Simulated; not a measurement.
# LiTl2B: one candidate of a structure search, part 2 of 3

The task: take a trial cell of LiTl2B to zero force and stress.

DFT PBE, scalar-relativistic, plane waves, PAW.

## 3. A loose first relaxation

Edit input.yaml of step 2 so:

```diff
@@ -23 +23,6 @@
   eigenvalues: true
+relax:
+  adjacent_minimum: "off"
+  f_tol: 0.04
+  max_steps: 70
+  cell: { stress_tol: 0.4 }
```

Launch:

```sh
$ dft run input.yaml --threads 1 --pin off --max-ram 2048MiB --backend cpu --events-out ev --progress --plain --runs-dir out
```

The log of the run:

```text
Warning: RAYON_NUM_THREADS=1 ignored (pool sized by the plan → 1); use --threads N
Engine: dft, aarch64-unknown-linux-gnu
Pseudopotentials: kind: paw
Pseudopotential: Li, paw, valence charge 3, recommended cutoff 420 eV (normal), Li.paw
Pseudopotential: Tl, paw, valence charge 13, recommended cutoff 420 eV (normal), Tl.paw
Pseudopotential: B, paw, valence charge 3, recommended cutoff 420 eV (normal), B.paw
Functional definition: PBE
  parameter kappa = 0.804
  parameter beta = 0.06672455060314922
  exchange = pbe_x(kappa = kappa, mu = beta*pi^2/3)
  correlation = pbe_c(beta = beta)
Crystal: 4 atoms, lattice volume = 67.631 Å³
Basis set: ecut = 420 eV, 1329 PW (Γ), exchange–correlation on 50×50×72 points (8 copies of the dense FFT grid, shifted against one another)
Bands: 20, of which v1, the nominal top of the filled ones, is band 16 counted from 1 (15 counted from 0)
Symmetry: 16 space group operations
Space group: P4/mmm (ITA 123), of the structure as read, at distance tolerance 4.1e-5 Å
k-points: 30 of 144
Non-local potential: Li, projectors of the file, l = 0: 3, l = 1: 2, l = 2: 1
Non-local potential: Tl, projectors of the file, l = 0: 2, l = 1: 2, l = 2: 2, l = 3: 1
Non-local potential: B, projectors of the file, l = 0: 2, l = 1: 2, l = 2: 1
PAW form: soft (Blöchl's): semilocal exchange-correlation on the pseudo side does not see the compensation charge
PAW one-centre angular grid: Li, 110 points (default); XC on 64 Gauss nodes
PAW one-centre angular grid: Tl, 590 points (default); XC on 64 Gauss nodes
PAW one-centre angular grid: B, 110 points (default); XC on 64 Gauss nodes
Initial density: superposition of atomic densities (neutral atoms: chi_scale 0, normalization atom), corrected by the library's trained network
Initial wavefunctions: pseudopotential atomic-orbital guess
Functional: x = pbe(κ = 0.804, μ = 0.2195149727645171), c = pbe(β = 0.06672455060314922)
SCF iter   1: F=—  HF=-23245.243114 eV  |F-HF|=—  |Δ(HF+E_count)|=         —  Δρ=3.58e-3  dr2=9.02e-3  ethr=1.77e-3  ⟨swp⟩=5.6  Hψ=2966  notcnv=0
preconditioner: auto → Kerker (q_TF=auto, 2.408 Å⁻¹)  [metal: Δε(μ)=0.053 eV  Ē_g=11.818 eV  σ=0.100 eV  W_gap=0.29  n_scr=18 (ndim 8)  ℏωp=24.7 eV  f_vac=0.000  D(μ)=1.49/eV (n_scr^D=6)]
SCF iter   2: F=—  HF=-23245.239836 eV  |F-HF|=—  |Δ(HF+E_count)|=   3.28e-3  Δρ=2.04e-3  dr2=2.73e-3  ethr=2.82e-5  ⟨swp⟩=1.0  Hψ=840  notcnv=0
SCF iter   3: F=—  HF=-23245.239300 eV  |F-HF|=—  |Δ(HF+E_count)|=   5.37e-4  Δρ=4.59e-4  dr2=2.51e-4  ethr=8.53e-6  ⟨swp⟩=2.0  Hψ=666  notcnv=0
SCF iter   4: F=—  HF=-23245.239239 eV  |F-HF|=—  |Δ(HF+E_count)|=   6.07e-5  Δρ=1.28e-4  dr2=2.14e-5  ethr=7.84e-7  ⟨swp⟩=2.3  Hψ=825  notcnv=0
SCF iter   5: F=—  HF=-23245.239253 eV  |F-HF|=—  |Δ(HF+E_count)|=   1.43e-5  Δρ=2.92e-5  dr2=9.33e-7  ethr=6.68e-8  ⟨swp⟩=2.3  Hψ=881  notcnv=0
SCF iter   6: F=-23245.239253 eV  HF=-23245.239253 eV  |F-HF|=1.51e-8  |Δ(HF+E_count)|=   1.66e-7  Δρ=7.52e-6  dr2=4.39e-8  ethr=3.13e-10  ⟨swp⟩=5.3  Hψ=2646  notcnv=0
SCF 1 converged in 6 iterations: F = -23245.239253 eV  dr2 = 4.39e-8
relax step   1: F+E_penalty+E_count = -23245.23925289 eV  Δ(F+E_penalty+E_count) = +0.000e0 eV  max|allowed force component| = 4.280e-29 eV/Å  Δτ_max = 0.0000 Å  P = +10.619 GPa  Ω = 67.631 Å³  (6 SCF iters, dr2 threshold 1.00e-7 eV, accepted)
Crystal: 4 atoms, lattice volume = 76.738 Å³
Basis set: ecut = 420 eV, 1513 PW (Γ), exchange–correlation on 50×50×72 points (8 copies of the dense FFT grid, shifted against one another)
Initial density: handed on by an earlier stage of this run
Initial wavefunctions: those handed on with the density
iter 1 solved again at ethr=2.11e-4 eV; its pass at ethr=3.10e-3 eV (dr2=6.76e-2 eV) is discarded
SCF iter   1: F=—  HF=-23245.623674 eV  |F-HF|=—  |Δ(HF+E_count)|=         —  Δρ=6.67e-3  dr2=6.77e-2  ethr=2.11e-4  ⟨swp⟩=1.0  Hψ=3447  notcnv=0
preconditioner: auto → Kerker (q_TF=auto, 2.358 Å⁻¹)  [metal: Δε(μ)=0.086 eV  Ē_g=11.440 eV  σ=0.100 eV  W_gap=0.44  n_scr=18 (ndim 8)  ℏωp=23.2 eV  f_vac=0.000  D(μ)=1.34/eV (n_scr^D=6)]
SCF iter   2: F=—  HF=-23245.605328 eV  |F-HF|=—  |Δ(HF+E_count)|=   1.83e-2  Δρ=3.34e-3  dr2=1.58e-2  ethr=2.11e-4  ⟨swp⟩=2.0  Hψ=687  notcnv=0
preconditioner: auto → Resta (q_TF=auto, 2.358 Å⁻¹)  ε∞=5.2  [insulator: Δε(μ)=0.143 eV  Ē_g=11.356 eV  σ=0.100 eV  W_gap=0.60  n_scr=18 (ndim 8)  ℏωp=23.2 eV  f_vac=0.000  D(μ)=1.13/eV (n_scr^D=2)  ε∞_Penn≈5.2]
SCF iter   3: F=—  HF=-23245.599952 eV  |F-HF|=—  |Δ(HF+E_count)|=   5.38e-3  Δρ=8.97e-4  dr2=8.65e-4  ethr=4.93e-5  ⟨swp⟩=3.0  Hψ=1049  notcnv=0
SCF iter   4: F=—  HF=-23245.599713 eV  |F-HF|=—  |Δ(HF+E_count)|=   2.39e-4  Δρ=1.40e-4  dr2=2.17e-5  ethr=2.70e-6  ⟨swp⟩=2.5  Hψ=882  notcnv=0
SCF iter   5: F=—  HF=-23245.599751 eV  |F-HF|=—  |Δ(HF+E_count)|=   3.82e-5  Δρ=4.59e-5  dr2=1.82e-6  ethr=6.77e-8  ⟨swp⟩=2.0  Hψ=1060  notcnv=0
SCF iter   6: F=-23245.599751 eV  HF=-23245.599751 eV  |F-HF|=2.28e-9  |Δ(HF+E_count)|=   1.76e-7  Δρ=7.48e-6  dr2=3.76e-8  ethr=1.25e-9  ⟨swp⟩=5.1  Hψ=2720  notcnv=0
SCF 2 converged in 6 iterations: F = -23245.599751 eV  dr2 = 3.76e-8
relax step   2: F+E_penalty+E_count = -23245.59975139 eV  Δ(F+E_penalty+E_count) = -3.605e-1 eV  max|allowed force component| = 4.930e-30 eV/Å  Δτ_max = 0.0000 Å  P = +2.606 GPa  Ω = 76.738 Å³  energy of the carried Pulay correction = -3.703e-3 eV  (6 SCF iters, dr2 threshold 4.00e-7 eV, accepted)
Crystal: 4 atoms, lattice volume = 80.209 Å³
Basis set: ecut = 420 eV, 1561 PW (Γ), exchange–correlation on 50×50×72 points (8 copies of the dense FFT grid, shifted against one another)
iter 1 solved again at ethr=1.93e-5 eV; its pass at ethr=3.10e-3 eV (dr2=6.19e-3 eV) is discarded
SCF iter   1: F=—  HF=-23245.636941 eV  |F-HF|=—  |Δ(HF+E_count)|=         —  Δρ=1.97e-3  dr2=6.18e-3  ethr=1.93e-5  ⟨swp⟩=1.0  Hψ=3351  notcnv=0
preconditioner: auto → Resta (q_TF=auto, 2.341 Å⁻¹)  ε∞=5.1  [insulator: Δε(μ)=0.137 eV  Ē_g=11.166 eV  σ=0.100 eV  W_gap=0.62  n_scr=18 (ndim 8)  ℏωp=22.7 eV  f_vac=0.000  D(μ)=1.54/eV (n_scr^D=6)  ε∞_Penn≈5.1]
SCF iter   2: F=—  HF=-23245.635048 eV  |F-HF|=—  |Δ(HF+E_count)|=   1.89e-3  Δρ=8.35e-4  dr2=9.66e-4  ethr=1.93e-5  ⟨swp⟩=2.6  Hψ=904  notcnv=0
SCF iter   3: F=—  HF=-23245.634731 eV  |F-HF|=—  |Δ(HF+E_count)|=   3.17e-4  Δρ=3.19e-4  dr2=1.23e-4  ethr=3.02e-6  ⟨swp⟩=2.6  Hψ=912  notcnv=0
SCF iter   4: F=—  HF=-23245.634746 eV  |F-HF|=—  |Δ(HF+E_count)|=   1.49e-5  Δρ=4.58e-5  dr2=2.43e-6  ethr=3.84e-7  ⟨swp⟩=2.3  Hψ=828  notcnv=0
SCF iter   5: F=-23245.634746 eV  HF=-23245.634746 eV  |F-HF|=2.08e-8  |Δ(HF+E_count)|=   6.28e-9  Δρ=1.52e-5  dr2=2.20e-7  ethr=1.25e-9  ⟨swp⟩=5.4  Hψ=2787  notcnv=0
SCF 3 converged in 5 iterations: F = -23245.634746 eV  dr2 = 2.20e-7
relax step   3: F+E_penalty+E_count = -23245.63474611 eV  Δ(F+E_penalty+E_count) = -3.499e-2 eV  max|allowed force component| = 6.804e-30 eV/Å  Δτ_max = 0.0000 Å  P = +0.634 GPa  Ω = 80.209 Å³  energy of the carried Pulay correction = -4.995e-3 eV  (5 SCF iters, dr2 threshold 4.00e-7 eV, accepted)
Crystal: 4 atoms, lattice volume = 81.399 Å³
Basis set: ecut = 420 eV, 1593 PW (Γ), exchange–correlation on 50×50×72 points (8 copies of the dense FFT grid, shifted against one another)
iter 1 solved again at ethr=2.40e-6 eV; its pass at ethr=3.10e-3 eV (dr2=7.67e-4 eV) is discarded
SCF iter   1: F=—  HF=-23245.638359 eV  |F-HF|=—  |Δ(HF+E_count)|=         —  Δρ=6.87e-4  dr2=7.92e-4  ethr=2.40e-6  ⟨swp⟩=2.0  Hψ=3530  notcnv=0
preconditioner: auto → Kerker (q_TF=auto, 2.335 Å⁻¹)  [metal: Δε(μ)=0.077 eV  Ē_g=11.078 eV  σ=0.100 eV  W_gap=0.40  n_scr=18 (ndim 8)  ℏωp=22.5 eV  f_vac=0.000  D(μ)=1.95/eV (n_scr^D=14)]
SCF iter   2: F=—  HF=-23245.638159 eV  |F-HF|=—  |Δ(HF+E_count)|=   2.00e-4  Δρ=3.39e-4  dr2=1.63e-4  ethr=2.40e-6  ⟨swp⟩=2.0  Hψ=709  notcnv=0
SCF iter   3: F=—  HF=-23245.638161 eV  |F-HF|=—  |Δ(HF+E_count)|=   1.77e-6  Δρ=1.12e-4  dr2=1.92e-5  ethr=5.11e-7  ⟨swp⟩=2.1  Hψ=717  notcnv=0
SCF iter   4: F=—  HF=-23245.638155 eV  |F-HF|=—  |Δ(HF+E_count)|=   5.82e-6  Δρ=2.81e-5  dr2=1.21e-6  ethr=5.99e-8  ⟨swp⟩=2.3  Hψ=1032  notcnv=0
SCF iter   5: F=-23245.638155 eV  HF=-23245.638155 eV  |F-HF|=7.39e-8  |Δ(HF+E_count)|=   3.05e-7  Δρ=9.71e-6  dr2=1.57e-7  ethr=1.25e-9  ⟨swp⟩=5.2  Hψ=2694  notcnv=0
SCF 4 converged in 5 iterations: F = -23245.638155 eV  dr2 = 1.57e-7
relax step   4: F+E_penalty+E_count = -23245.63815479 eV  Δ(F+E_penalty+E_count) = -3.409e-3 eV  max|allowed force component| = 1.874e-30 eV/Å  Δτ_max = 0.0000 Å  P = +0.078 GPa  Ω = 81.399 Å³  energy of the carried Pulay correction = -5.423e-3 eV  (5 SCF iters, dr2 threshold 4.00e-7 eV, accepted)
Crystal: 4 atoms, lattice volume = 81.495 Å³
Basis set: ecut = 420 eV, 1595 PW (Γ), exchange–correlation on 50×50×72 points (8 copies of the dense FFT grid, shifted against one another)
iter 1 solved again at ethr=2.35e-6 eV; its pass at ethr=3.10e-3 eV (dr2=7.53e-4 eV) is discarded
SCF iter   1: F=—  HF=-23245.640053 eV  |F-HF|=—  |Δ(HF+E_count)|=         —  Δρ=5.21e-4  dr2=7.44e-4  ethr=2.35e-6  ⟨swp⟩=2.0  Hψ=3404  notcnv=0
preconditioner: auto → Kerker (q_TF=auto, 2.335 Å⁻¹)  [metal: Δε(μ)=0.006 eV  Ē_g=11.059 eV  σ=0.100 eV  W_gap=0.03  n_scr=20 (ndim 8)  ℏωp=22.5 eV  f_vac=0.000  D(μ)=2.41/eV (n_scr^D=18)]
SCF iter   2: F=—  HF=-23245.639948 eV  |F-HF|=—  |Δ(HF+E_count)|=   1.05e-4  Δρ=2.98e-4  dr2=2.50e-4  ethr=2.33e-6  ⟨swp⟩=1.1  Hψ=602  notcnv=0
SCF iter   3: F=—  HF=-23245.639948 eV  |F-HF|=—  |Δ(HF+E_count)|=   3.34e-7  Δρ=7.67e-5  dr2=1.70e-5  ethr=7.82e-7  ⟨swp⟩=1.8  Hψ=638  notcnv=0
SCF iter   4: F=-23245.639944 eV  HF=-23245.639944 eV  |F-HF|=1.04e-7  |Δ(HF+E_count)|=   4.20e-6  Δρ=2.18e-5  dr2=3.95e-7  ethr=1.25e-9  ⟨swp⟩=4.4  Hψ=2845  notcnv=0
SCF 5 converged in 4 iterations: F = -23245.639944 eV  dr2 = 3.95e-7
relax step   5: F+E_penalty+E_count = -23245.63994351 eV  Δ(F+E_penalty+E_count) = -1.789e-3 eV  max|allowed force component| = 2.169e-30 eV/Å  Δτ_max = 0.0000 Å  P = +0.053 GPa  Ω = 81.495 Å³  energy of the carried Pulay correction = -5.456e-3 eV  (4 SCF iters, dr2 threshold 4.00e-7 eV, accepted)
Crystal: 4 atoms, lattice volume = 81.769 Å³
Basis set: ecut = 420 eV, 1603 PW (Γ), exchange–correlation on 50×50×72 points (8 copies of the dense FFT grid, shifted against one another)
iter 1 solved again at ethr=1.51e-4 eV; its pass at ethr=3.10e-3 eV (dr2=4.83e-2 eV) is discarded
SCF iter   1: F=—  HF=-23245.653032 eV  |F-HF|=—  |Δ(HF+E_count)|=         —  Δρ=3.62e-3  dr2=4.84e-2  ethr=1.51e-4  ⟨swp⟩=1.0  Hψ=3756  notcnv=0
preconditioner: auto → Kerker (q_TF=auto, 2.333 Å⁻¹)  [metal: Δε(μ)=0.033 eV  Ē_g=11.048 eV  σ=0.100 eV  W_gap=0.18  n_scr=20 (ndim 8)  ℏωp=22.5 eV  f_vac=0.000  D(μ)=2.79/eV (n_scr^D=20)]
SCF iter   2: F=—  HF=-23245.647040 eV  |F-HF|=—  |Δ(HF+E_count)|=   5.99e-3  Δρ=2.26e-3  dr2=1.85e-2  ethr=1.51e-4  ⟨swp⟩=1.0  Hψ=600  notcnv=0
SCF iter   3: F=—  HF=-23245.643165 eV  |F-HF|=—  |Δ(HF+E_count)|=   3.88e-3  Δρ=4.81e-4  dr2=6.40e-4  ethr=5.78e-5  ⟨swp⟩=1.9  Hψ=645  notcnv=0
SCF iter   4: F=—  HF=-23245.643031 eV  |F-HF|=—  |Δ(HF+E_count)|=   1.34e-4  Δρ=1.19e-4  dr2=1.08e-5  ethr=2.00e-6  ⟨swp⟩=2.0  Hψ=715  notcnv=0
SCF iter   5: F=—  HF=-23245.643057 eV  |F-HF|=—  |Δ(HF+E_count)|=   2.59e-5  Δρ=2.71e-5  dr2=8.04e-7  ethr=3.37e-8  ⟨swp⟩=2.0  Hψ=1089  notcnv=0
SCF iter   6: F=-23245.643057 eV  HF=-23245.643057 eV  |F-HF|=1.39e-8  |Δ(HF+E_count)|=   8.02e-8  Δρ=8.66e-6  dr2=8.61e-8  ethr=1.25e-9  ⟨swp⟩=5.1  Hψ=2680  notcnv=0
SCF 6 converged in 6 iterations: F = -23245.643057 eV  dr2 = 8.61e-8
relax step   6: F+E_penalty+E_count = -23245.64305677 eV  Δ(F+E_penalty+E_count) = -3.113e-3 eV  max|allowed force component| = 5.004e-30 eV/Å  Δτ_max = 0.0000 Å  P = +0.004 GPa  Ω = 81.769 Å³  energy of the carried Pulay correction = -5.543e-3 eV  (6 SCF iters, dr2 threshold 4.00e-7 eV, accepted)
Crystal: 4 atoms, lattice volume = 81.741 Å³
iter 1 solved again at ethr=2.21e-5 eV; its pass at ethr=3.10e-3 eV (dr2=7.06e-3 eV) is discarded
SCF iter   1: F=—  HF=-23245.645932 eV  |F-HF|=—  |Δ(HF+E_count)|=         —  Δρ=1.43e-3  dr2=7.10e-3  ethr=2.21e-5  ⟨swp⟩=1.0  Hψ=3460  notcnv=0
preconditioner: auto → Kerker (q_TF=auto, 2.334 Å⁻¹)  [metal: Δε(μ)=0.065 eV  Ē_g=11.043 eV  σ=0.100 eV  W_gap=0.35  n_scr=20 (ndim 8)  ℏωp=22.5 eV  f_vac=0.000  D(μ)=2.68/eV (n_scr^D=20)]
SCF iter   2: F=—  HF=-23245.645059 eV  |F-HF|=—  |Δ(HF+E_count)|=   8.74e-4  Δρ=9.12e-4  dr2=2.65e-3  ethr=2.21e-5  ⟨swp⟩=1.0  Hψ=600  notcnv=0
SCF iter   3: F=—  HF=-23245.644497 eV  |F-HF|=—  |Δ(HF+E_count)|=   5.62e-4  Δρ=1.99e-4  dr2=1.10e-4  ethr=8.28e-6  ⟨swp⟩=1.8  Hψ=632  notcnv=0
SCF iter   4: F=—  HF=-23245.644473 eV  |F-HF|=—  |Δ(HF+E_count)|=   2.38e-5  Δρ=4.55e-5  dr2=1.72e-6  ethr=3.43e-7  ⟨swp⟩=1.9  Hψ=689  notcnv=0
SCF iter   5: F=—  HF=-23245.644519 eV  |F-HF|=—  |Δ(HF+E_count)|=   4.58e-5  Δρ=1.14e-5  dr2=1.73e-7  ethr=5.38e-9  ⟨swp⟩=2.0  Hψ=1091  notcnv=0
SCF iter   6: F=—  HF=-23245.644519 eV  |F-HF|=—  |Δ(HF+E_count)|=   7.17e-9  Δρ=3.91e-6  dr2=2.27e-8  ethr=5.39e-10  ⟨swp⟩=2.2  Hψ=1052  notcnv=0
SCF iter   7: F=-23245.644519 eV  HF=-23245.644519 eV  |F-HF|=8.00e-11  |Δ(HF+E_count)|=  3.38e-10  Δρ=9.02e-7  dr2=8.98e-10  ethr=8.00e-12  ⟨swp⟩=3.0  Hψ=2432  notcnv=0
SCF 7 converged in 7 iterations: F = -23245.644519 eV  dr2 = 8.98e-10
relax step   7: F+E_penalty+E_count = -23245.64451872 eV  Δ(F+E_penalty+E_count) = -1.462e-3 eV  max|allowed force component| = 2.332e-29 eV/Å  Δτ_max = 0.0000 Å  P = +0.016 GPa  Ω = 81.741 Å³  energy of the carried Pulay correction = -5.537e-3 eV  (7 SCF iters, accepted)
Basis set: ecut = 420 eV, 1603 PW (Γ), exchange–correlation on 54×54×80 points (8 copies of the dense FFT grid, shifted against one another)
Initial wavefunctions: pseudopotential atomic-orbital guess (no wavefunctions were taken with the density)
iter 1 solved again at ethr=6.39e-8 eV; its pass at ethr=3.10e-3 eV (dr2=2.05e-5 eV) is discarded
SCF iter   1: F=—  HF=-23245.651564 eV  |F-HF|=—  |Δ(HF+E_count)|=         —  Δρ=3.47e-4  dr2=9.66e-6  ethr=6.39e-8  ⟨swp⟩=3.0  Hψ=4488  notcnv=0
preconditioner: auto → Kerker (q_TF=auto, 2.334 Å⁻¹)  [metal: Δε(μ)=0.026 eV  Ē_g=11.035 eV  σ=0.100 eV  W_gap=0.15  n_scr=20 (ndim 8)  ℏωp=22.5 eV  f_vac=0.000  D(μ)=2.80/eV (n_scr^D=20)]
SCF iter   2: F=—  HF=-23245.651920 eV  |F-HF|=—  |Δ(HF+E_count)|=   3.55e-4  Δρ=1.80e-4  dr2=1.90e-6  ethr=3.02e-8  ⟨swp⟩=3.0  Hψ=1118  notcnv=0
SCF iter   3: F=—  HF=-23245.652045 eV  |F-HF|=—  |Δ(HF+E_count)|=   1.25e-4  Δρ=2.67e-5  dr2=1.28e-7  ethr=5.95e-9  ⟨swp⟩=2.0  Hψ=1091  notcnv=0
SCF iter   4: F=—  HF=-23245.652047 eV  |F-HF|=—  |Δ(HF+E_count)|=   2.10e-6  Δρ=3.39e-6  dr2=1.96e-8  ethr=4.01e-10  ⟨swp⟩=2.0  Hψ=1088  notcnv=0
SCF iter   5: F=—  HF=-23245.652047 eV  |F-HF|=—  |Δ(HF+E_count)|=   1.14e-9  Δρ=9.73e-7  dr2=2.67e-9  ethr=6.14e-11  ⟨swp⟩=2.0  Hψ=673  notcnv=0
SCF iter   6: F=-23245.652047 eV  HF=-23245.652047 eV  |F-HF|=3.64e-12  |Δ(HF+E_count)|=  6.18e-10  Δρ=2.78e-7  dr2=9.57e-11  ethr=8.00e-12  ⟨swp⟩=3.9  Hψ=1788  notcnv=0
SCF 8 converged in 6 iterations: F = -23245.652047 eV  dr2 = 9.57e-11
relax step   8: F+E_penalty+E_count = -23245.65204683 eV  Δ(F+E_penalty+E_count) = -7.528e-3 eV  max|allowed force component| = 4.181e-29 eV/Å  Δτ_max = 0.0000 Å  P = +0.083 GPa  Ω = 81.741 Å³  stress off target by 1.66e-1 GPa  SCF on the basis re-selected at this cell (its energy is not comparable with the rows above)  (6 SCF iters)
basis re-selected at this cell: Δ(F+E_penalty+E_count) = -7.528e-3 eV, ΔP = +0.067 GPa vs the last step (what re-selecting the basis moved, of the pressure what is left beyond the Pulay correction that the steps carried, after the strain that the cell walked since its last selection, with what the two solves' SCF thresholds leave and, on support functions, any second-order correction that the steps lacked; it is no measure of the basis error at this ecutwfc). The dense FFT grid was sized anew with the basis: this SCF ran on 27×27×40 points, the steps before it on 25×25×36, so part of this shift can come from that change (see relax.cell in the input reference). This SCF's stress stands 1.66e-1 GPa from its target on what of the cell is left free (relax.cell.stress_tol is 4.00e-1 GPa) and its largest allowed force component is 4.18e-29 eV/Å (relax.f_tol is 4.00e-2 eV/Å): within both
SCF converged after 6 iterations
Free energy (F): -23245.652047 eV
Harris-Foulkes:  -23245.652047 eV  (|F-HF|=3.64e-12)
Internal energy: -23245.638061 eV  (E = F + TS)
E sigma→0 (E₀):  -23245.645054 eV
Entropy (-TS):   -0.013986 eV (-3.496 meV/atom)
Fermi energy:    8.409659 eV
--- Per-component energies (eV) ---
  E_band       = -95.069661
  E_kinetic    = 727.888213
  E_local      = -2028.667202  (includes V_loc(G=0)·N_el)
  E_nonlocal   = 615.035568
  E_hartree    = 742.587719
  E_xc         = -500.310096
  E_vxc        = -331.336119  (∫ρ·V_xc dr)
  E_paw        = -20429.278251  (= ΣΔE_a)
  E_vpaw       = -563.165731  (= ΣTr[D̂ρ^β])
  E_aug_tail   = 0.000077  (compensation charges beyond the density's cutoff)
  E_ewald      = -2372.894088
  E_smearing   = -0.013986  (= −TS)
  E_closure    = -0.000000  (closes the sum)
  Σ components = -23245.652047   (vs F -23245.652047, Δ=0.00e0)
--- Forces (eV/Å), atoms counted from 1 ---
  atom   1  Li     0.00000000     0.00000000     0.00000000
  atom   2  Tl     0.00000000     0.00000000     0.00000000
  atom   3  Tl     0.00000000     0.00000000     0.00000000
  atom   4  B     -0.00000000    -0.00000000     0.00000000
  max |Σ_I F_I| component: 6.00e-29 eV/Å
--- Stress (GPa, compression-positive) ---
        0.041544       0.000000       0.000000
        0.000000       0.041544       0.000000
        0.000000       0.000000       0.166419
  P = ⅓ Tr σ = 0.0832 GPa (0.832 kbar)
--- Band table (eV; the first three rows and the last of 30) ---
  k-point 0: bands = ["-38.4462", "-3.4131", "-3.3284", "-3.1704", "-3.0928", "-3.0928", "-3.0586", "-2.9564", "-2.8080", "-2.8080", "-2.7903", "-1.4408", "2.9426", "4.9445", "7.7956", "7.9734", "7.9734", "11.2969", "11.7676", "11.7676"]
  k-point 1: bands = ["-38.4462", "-3.3529", "-3.3226", "-3.1676", "-3.1027", "-3.0661", "-3.0661", "-2.9625", "-2.8416", "-2.8416", "-2.7934", "-1.1978", "1.5473", "6.9383", "7.7618", "8.1678", "8.1678", "11.4168", "11.4168", "11.4697"]
  k-point 2: bands = ["-38.4461", "-3.3165", "-3.2252", "-3.2155", "-3.1646", "-3.0278", "-3.0278", "-2.9688", "-2.8867", "-2.8867", "-2.7966", "-0.7578", "0.4980", "7.5403", "8.4047", "8.4047", "9.8391", "11.0281", "11.0281", "11.1641"]
  k-point 29: bands = ["-38.4453", "-3.3319", "-3.2261", "-3.1110", "-3.1110", "-3.0825", "-3.0107", "-2.9695", "-2.9683", "-2.9683", "-2.6303", "3.0673", "3.5228", "3.6627", "5.7818", "5.7818", "7.0764", "7.0764", "9.5993", "11.3891"]
--- Relaxed structure (7 steps of the walk, 7 accepted, 1 SCFs on fresh bases) ---
  F+E_penalty+E_count = -23245.65204683 eV   max|allowed force component| = 4.181e-29 eV/Å   (the final SCF, on the basis selected at the relaxed cell)
  cell:  # Å, volume = 81.7414 Å³
    - [3.843285770128085, 4.361340065324272e-34, 0.0]
    - [4.361340065324272e-34, 3.843285770128085, 0.0]
    - [0.0, 0.0, 5.533968126119163]
  atoms:
    - { symbol: Li, position: [0.5, 0.5, 0.0] }
    - { symbol: Tl, position: [-1.0584803663712178e-34, -6.386269456913747e-37, 0.0] }
    - { symbol: Tl, position: [0.5, 0.5, 0.49999999999999994] }
    - { symbol: B, position: [-1.1000150066296496e-34, -1.5925858994797372e-39, 0.49999999999999994] }
```

Run time: 21 s. Hardware: 1 thread of Arm Neoverse V1, shared host; peak memory 0.35 GiB.

Step by step:

```csv
step,energy from step 1 (eV/cell),largest force component (eV/Å),pressure (GPa),volume (Å³)
1,0.0000,0.0000,10.62,67.63
2,-0.3605,0.0000,2.61,76.74
3,-0.3955,0.0000,0.63,80.21
4,-0.3989,0.0000,0.08,81.40
5,-0.4007,0.0000,0.05,81.49
6,-0.4038,0.0000,0.00,81.77
7,-0.4053,0.0000,0.02,81.74
8,-0.4128,0.0000,0.08,81.74
```

Step 1 is the start. Step 8 repeats the geometry before it on a plane-wave basis chosen anew for that cell, so its energy need not be comparable with the rows above.

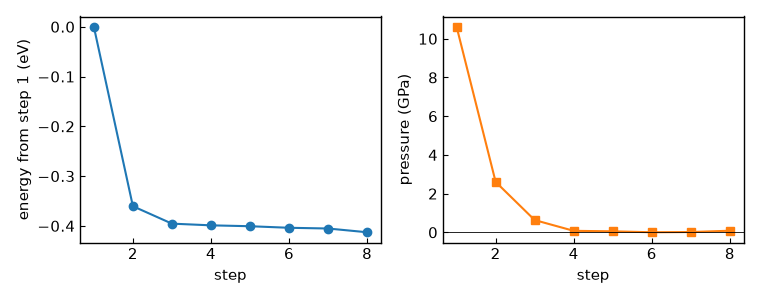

Energy and pressure along the relaxation.

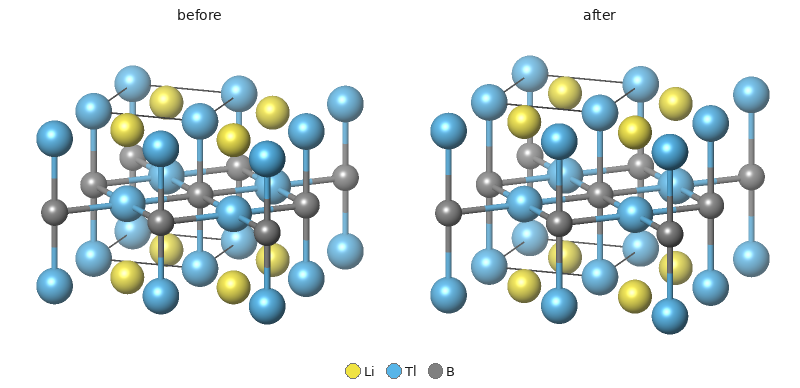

The structure before (left) and after (right) the relaxation, drawn at the same scale.

|  | before | after | change |
| --- | --- | --- | --- |
| a (Å) | 3.691 | 3.843 | +4.1 % |
| b (Å) | 3.691 | 3.843 | +4.1 % |
| c (Å) | 4.966 | 5.534 | +11.4 % |
| volume (Å³/atom) | 16.91 | 20.44 | +20.9 % |
| shortest distance (Å) | 2.483 | 2.718 | +9.5 % |
| space group (0.01 Å) | P4/mmm | P4/mmm | same |

Forces and stress were held to the start's 16 operations: a distortion of lower symmetry was not tested.

(Continued in part 3 of 3.)
